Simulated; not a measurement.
# The self-interstitial Sb_i (4-fold void) in Li5SbO5 (C2/m) at charge +1, part 2 of 2

Wanted: the geometry of Sb_i (4-fold void) at charge +1 in Li5SbO5 (C2/m), and the states that it brings. We take a cell of 88 host atoms with 1 Sb put in.

Plane-wave PAW DFT, PBEsol; relaxation and single points of a defect supercell at fixed charge in a uniform background.

So far: Starting point; Relaxation, PBEsol.

### 2. Relaxation, PBEsol (continued)

Level of this step: plane-wave PAW DFT, PBEsol; relaxation of all atoms of a defect supercell at fixed charge in a uniform background.

Relaxation path:

```csv
step,energy less that of the first step (eV),largest force component (eV/Å)
1,0.0000,5.5779
2,-3.8000,2.3718
3,-5.1718,1.2046
4,-5.8071,0.3595
5,-5.9409,0.3252
6,-6.0475,0.3039
7,-6.2005,0.3029
8,-6.2906,0.4390
9,-6.3556,0.3548
10,-6.3741,0.2536
11,-6.4074,0.1766
12,-6.4260,0.0824
13,-6.4230,0.2437
14,-6.4400,0.0393
15,-6.4116,0.2711
16,-6.4432,0.0455
17,-6.4442,0.0257
18,-6.4447,0.0335
19,-6.4442,0.0309
20,-6.4451,0.0094
```

Relaxation steps 13, 15, 19 were tried and not accepted.

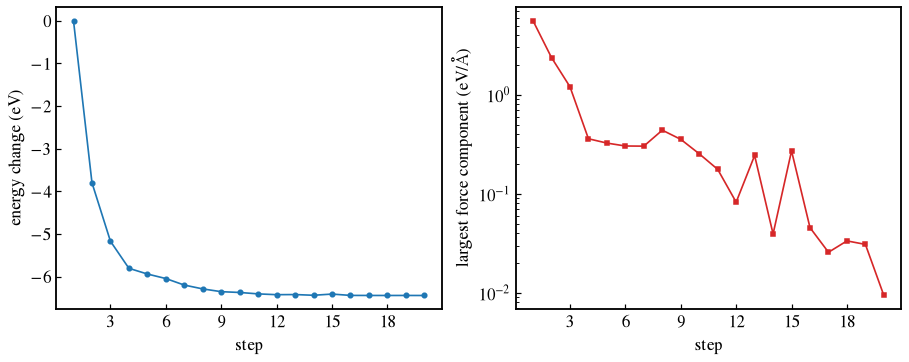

Energy and largest force along the relaxation.

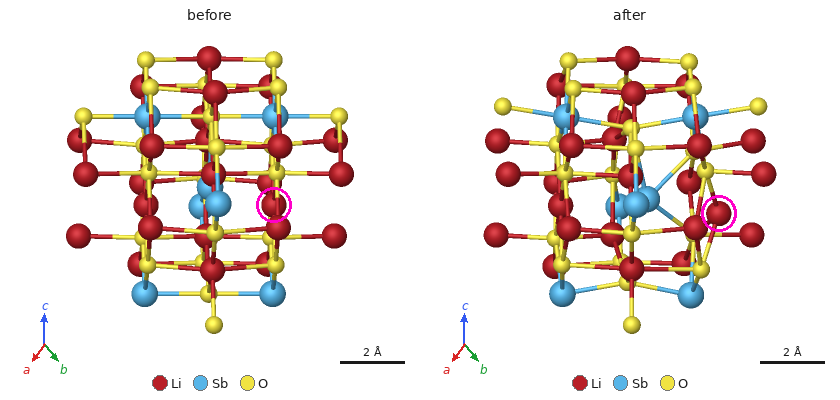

Before and after: the atoms that start within 5 Å of the centre. Li24, which moves most, is ringed if it is among them.

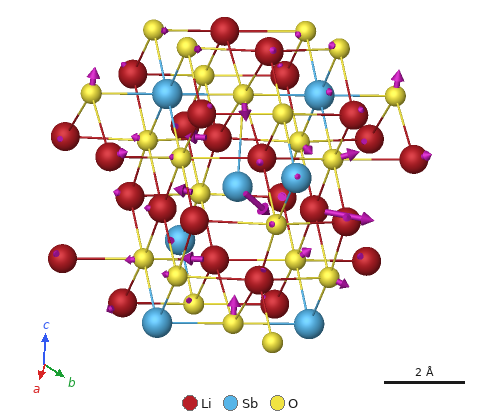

Displacements in the relaxation from the typed sites near the centre, exaggerated, the mean shift taken out; the longest in the cell stands for 0.99 Å.

The atoms that moved most (Å, from the sites as typed, ahead of the random displacement, the mean shift of all atoms taken out):

```csv
atom,dx,dy,dz,length
Li24,0.554,0.812,0.081,0.986
Sb89,-0.091,0.602,-0.500,0.788
Li4,-0.237,-0.377,-0.089,0.454
Li1,-0.243,-0.352,-0.103,0.440
O8,-0.151,0.011,0.358,0.389
O10,-0.228,-0.309,-0.037,0.386
O29,0.101,0.324,0.164,0.377
O85,-0.081,0.024,0.350,0.360
```

The largest force component ends at 0.0094 eV/Å, within the tolerance of 0.02 eV/Å. The energy fell by 6.45 eV, counted from the randomly displaced start.

Neighbours of Sb89 at the end:

```csv
atom,distance (Å)
O53,2.202
O55,2.222
Li24,2.420
Li4,2.472
Li1,2.515
O19,2.529
Li3,2.667
O8,2.709
Li46,2.757
```

Among the atoms that came to bonding distance: O55–Sb89 2.22 Å (from 3.07).

### 3. Levels and charges at this geometry

Defect states can disperse in a cell of this size, so the energy is taken again at a 2×2×2 shifted mesh, on the relaxed structure. This run also reports how far each state near the gap is spread.

The sampling is now a 2×2×2 shifted mesh.

The input, qp1.point/input.yaml:

```yaml
crystal:
  checkpoint: "../qp1.relax.run"
  host: checkpoint
total_charge: 1
basis:
  ecutwfc: 420
  xc_grid: 2
hamiltonian:
  xc: pbesol
kpoints:
  mp_grid: { grid: [2, 2, 2], shift: [0.5, 0.5, 0.5] }
scf:
  occupations: { method: fermi_dirac, width: 0.01 }
  max_iter: 80
output:
  forces: true
  eigenvalues: true
  charged_corrections:
    epsilon: [3.28, 3.42, 3.24]
    static_epsilon: [[14.06, 0.0, 0.71], [0.0, 11.71, 0.0], [0.71, 0.0, 10.3]]
    defect_position: [0.242796, 0.242796, 0.293623]
  eigenstates: { localisation: true }
  populations: true
  band_densities: [{ bands: [v1, v1] }, { bands: [c1, c1] }]
  write_density: true
  write_potential: true
  volumetric_format: npy
checkpoint:
  read: "../qp1.relax.run"
  write: "../qp1.point.run"
  compress: false
  write_wavefunctions: false
  write_every: 100000
```

Command:

```bash
$ dft run input.yaml --threads 4 --pin off --max-ram 7536MiB --backend cpu --events-out ev --progress --plain --runs-dir out
```

Numbers of over 12 decimals in the logs are rounded to 6 here.

What it wrote:

```text
[...]
crystal.checkpoint: the structure is that of <dir>, a `relax` run, at its step 20: its result, under pbesol at a charge of 1 e; 89 atoms read, 0 with a starting moment; crystal.structure_sha256 for this input is
[...]
Crystal: 89 atoms, lattice volume = 855.080 Å³
Basis set: ecut = 420 eV, 16739 PW (Γ), exchange–correlation on 144×144×160 points (8 copies of the dense FFT grid, shifted against one another)
Bands: 336, of which v1, the nominal top of the filled ones, is band 247 counted from 1 (246 counted from 0)
Symmetry: 1 space group operations
[...]
k-points: 4 of 8 (time reversal used)
[...]
Stability of the state it starts from, as read at its close in the unpolarized treatment: not read negative (Ritz values of 1 − χ₀K, real part plus size of imaginary part, from 1.1 to 1.4, by its mixing steps under no symmetry)
[...]
iter 1 solved again at ethr=1.40e-6 eV; its pass at ethr=3.10e-3 eV (dr2=6.92e-3 eV) is discarded
[...]
SCF iter   7: F=-88295.646684 eV  HF=-88295.646684 eV  |F-HF|=2.64e-8  |Δ(HF+E_count)|=   6.18e-8  Δρ=2.94e-6  dr2=8.93e-8  ethr=2.02e-11  ⟨swp⟩=14.2  Hψ=9169  notcnv=0
SCF 1 converged in 7 iterations: F = -88295.646684 eV  dr2 = 8.93e-8
[...]
SCF converged after 7 iterations
Free energy (F): -88295.646684 eV
[...]
Internal energy: -88295.646684 eV  (E = F + TS)
E sigma→0 (E₀):  -88295.646684 eV
Fermi energy:    8.328514 eV
[...]
--- Forces (eV/Å), atoms counted from 1 ---
  atom   1  Li     0.01873441    -0.00658777    -0.00702206
  atom   2  Li    -0.00049791    -0.00019525    -0.00146208
  atom   3  Li     0.00197635     0.00911567    -0.00339281
  atom   4  Li     0.01329601    -0.01197551     0.01565923
  atom   5  Li    -0.00661530     0.00498906     0.00301414
  [... 13 atoms left out ...]
  atom  19  O     -0.00268605    -0.00609411     0.01596379
  [... 11 atoms left out ...]
  atom  31  O     -0.02051979    -0.00655643     0.04751909
  [... 14 atoms left out ...]
  atom  46  Li    -0.00640969     0.00266838    -0.00061561
  [... 4 atoms left out ...]
  atom  51  O     -0.01882177     0.01189056     0.01082907
  [... 1 atom left out ...]
  atom  53  O      0.00395761     0.02330760     0.04006779
  [... 35 atoms left out ...]
  atom  89  Sb     0.02806546    -0.04241228     0.00620682
  max |Σ_I F_I| component: 6.47e-5 eV/Å
--- Charged-cell corrections in eV (Makov–Payne, q = +1.000 e, ε = [3.280, 3.420, 3.240] of the electrons, [[14.060, 0.000, 0.710], [0.000, 11.710, 0.000], [0.710, 0.000, 10.300]] with the ions) ---
[...]
F Makov-Payne    = n/a  (the rows are of the electrons' constant alone; dft place-levels tells what screens the charge)
[...]
--- Band table (eV) ---
[...]
[... further k-points left out ...]
--- Löwdin populations: 89 sites ---
  site symbol       q [e]
     0     Li      2.2774
     1     Li      2.2408
     2     Li      2.2861
     3     Li      2.2849
     4     Li      2.2760
  [... 13 atoms left out ...]
    18      O      6.9000
  [... 11 atoms left out ...]
    30      O      7.0601
  [... 14 atoms left out ...]
    45     Li      2.2711
  [... 4 atoms left out ...]
    50      O      7.0652
  [... 1 atom left out ...]
    52      O      6.9008
  [... 35 atoms left out ...]
    88     Sb     14.6771
  spilling = 0.009200 (of n_electrons = 494.000000)
--- Band densities, each state counted as filled ---
  window                                       electrons  max residual (eV)  cut levels
  bands: [v1, v1]                               2.000000             3.5e-9           0
  bands: [c1, c1]                               2.000000             2.5e-4           0
```

Wall time 2.3 min (4 threads of Arm Neoverse V1, shared host); peak memory 4.9 GiB; 8.7 min of CPU time.

In the SCF lines HF is the Harris–Foulkes energy and dr2 the Hartree energy of the density residual, in eV; the loop may stop once dr2 is under the threshold and the program's other checks hold. Hψ counts applications of the Hamiltonian.

Under PBEsol at a 2×2×2 shifted mesh the largest force component on this structure is 0.06 eV/Å.

States next to the filling edge at the first k-point, on the run's own zero (eigenstates.tsv). The participation number counts the atoms that a state is spread over, of 89; bands count from 0.

```csv
spin,band,energy (eV),occupation,participation,largest share on,share
both,241,5.249,2.00,34.4,O87,0.06
both,242,5.260,2.00,32.9,O20,0.06
both,243,5.276,2.00,26.9,O10,0.09
both,244,5.287,2.00,25.2,O21,0.09
both,245,5.320,2.00,22.6,O52,0.10
both,246,7.899,2.00,5.6,Sb89,0.40
both,247,8.942,0.00,53.6,Sb39,0.05
both,248,9.220,0.00,43.6,Sb28,0.06
both,249,9.345,0.00,45.2,Sb83,0.05
both,250,9.636,0.00,29.7,Sb72,0.09
both,251,9.704,0.00,11.7,Sb89,0.25
```

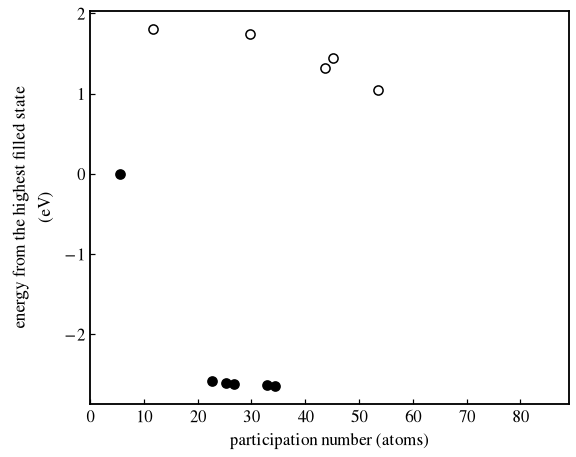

States next to the filling edge at the first k-point: energy against spread. Filled marks are occupied, open marks empty.

Under PBEsol at the first k-point of a 2×2×2 shifted mesh, the highest filled state is spread over 6 of 89 atoms, and the lowest empty one, 1.04 eV above it, is spread over 54 of 89 atoms.

Valence electrons by atom (Löwdin), nearest atoms first, with the excess over far atoms of the same element, which can also hold differences between inequivalent host sites (the log counts sites from 0):

```csv
atom,distance from the centre (Å),electrons,excess
Sb89,0.79,14.677,1.804
O19,2.00,6.900,-0.138
Li3,2.15,2.286,0.032
Li46,2.21,2.271,0.017
Li1,2.33,2.277,0.023
O53,2.56,6.901,-0.137
O51,2.70,7.065,0.027
O31,2.76,7.060,0.022
```

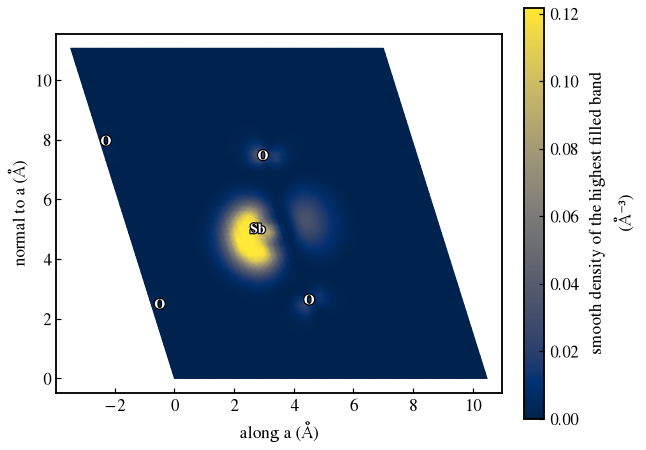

Smooth density of the highest filled band in the ac plane at fractional y = 0.243, through the centre, with atoms of O and Sb within 0.45 Å of it.

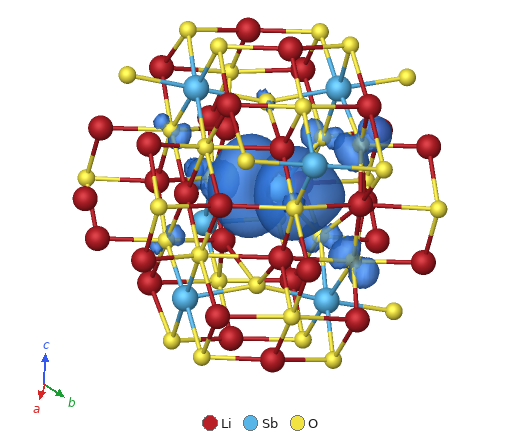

Surface of smooth density of the highest filled band = 0.025 Å⁻³, which holds about 70 % of the integral of its size. Atoms within 5.5 Å of the centre are drawn. Bonds to atoms that aren't drawn are left out.

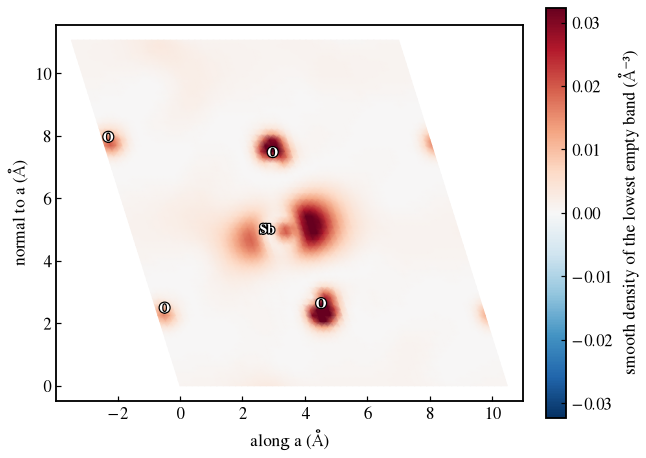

Smooth density of the lowest empty band in the ac plane at fractional y = 0.243, through the centre, with atoms of O and Sb within 0.45 Å of it.

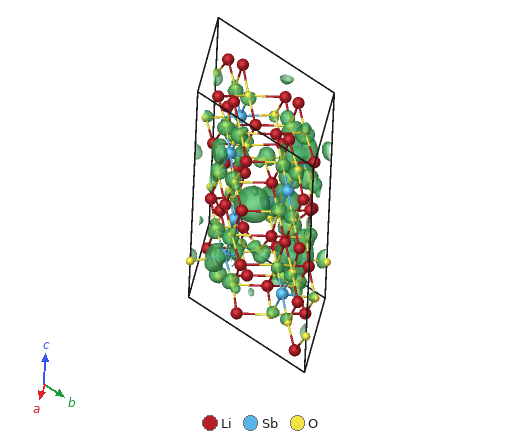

Surfaces of smooth density of the lowest empty band = ±0.0096 Å⁻³, which hold about 50 % of the integral of its size. The two colours are the two signs.

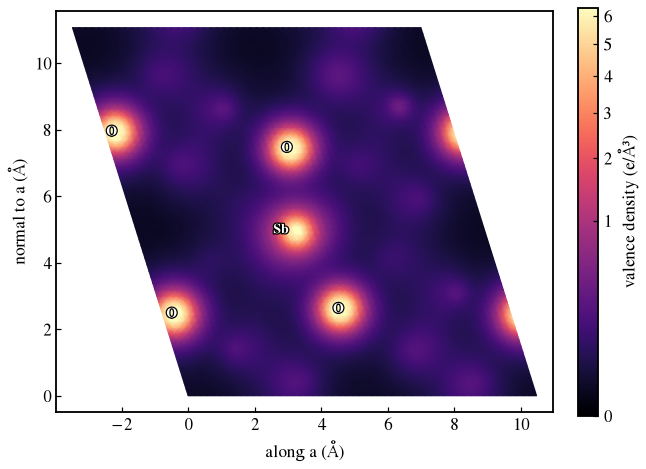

Valence density in the ac plane at fractional y = 0.243, through the centre, with atoms of O and Sb within 0.45 Å of it. It is the smooth field of the valence electrons, not physical close to the nuclei. The colour scale is stretched toward low values.

### 4. Results

```json
{
 "charge": "+1",
 "total moment": "none, the run has no spin polarisation",
 "energy gained in the first finished relaxation of this state as set up": "6.45 eV, from the start as set up",
 "largest displacement from the places given at the start": "0.99 Å",
 "neighbours of Sb89": "O 2.20, O 2.22, Li 2.42, Li 2.47, Li 2.51, O 2.53 Å",
 "highest filled state at the first k-point": "spread over 6 of 89 atoms",
 "lowest empty state at the first k-point": "1.04 eV above it, spread over 54 of 89 atoms"
}
```

At charge +1 the cell relaxes by 6.45 eV from its start (a figure that depends in part on that start) in its first finished relaxation; after the last one (PBEsol) atoms stand up to 0.99 Å from the places given at the start; at the first k-point the highest filled state is spread over 6 of 89 atoms and the lowest empty one lies 1.04 eV above it. The energy fell by 6.445 eV from the randomly displaced start; against the sites as typed, Li24 ends farthest off, by 0.99 Å, once the mean shift is taken out. Sb89 ends 0.79 Å from where it was put, so the defect's name tells the start alone. What this leaves open: the images are only 8.1 Å apart; PBEsol makes the gap too small and tends to spread out bound carriers; spin–orbit coupling, which can matter with heavy atoms, is left out.

[Logs are printed without paths, hosts, clocks, repeated set-up lines and the standing remarks that a program may print on its own settings, such as how far it seeks lower states.]

[Hosts, paths, dates, database ids (printed as entryN), source tags and the programs' standing remarks are cut or masked in the printed files.]

[A defect's name tells the site on which it was built; relaxed atoms can leave that site.]

[For some hosts the program warned that the k-mesh of the response run may be too coarse for force constants and the static dielectric constant; such warnings are not shown here.]
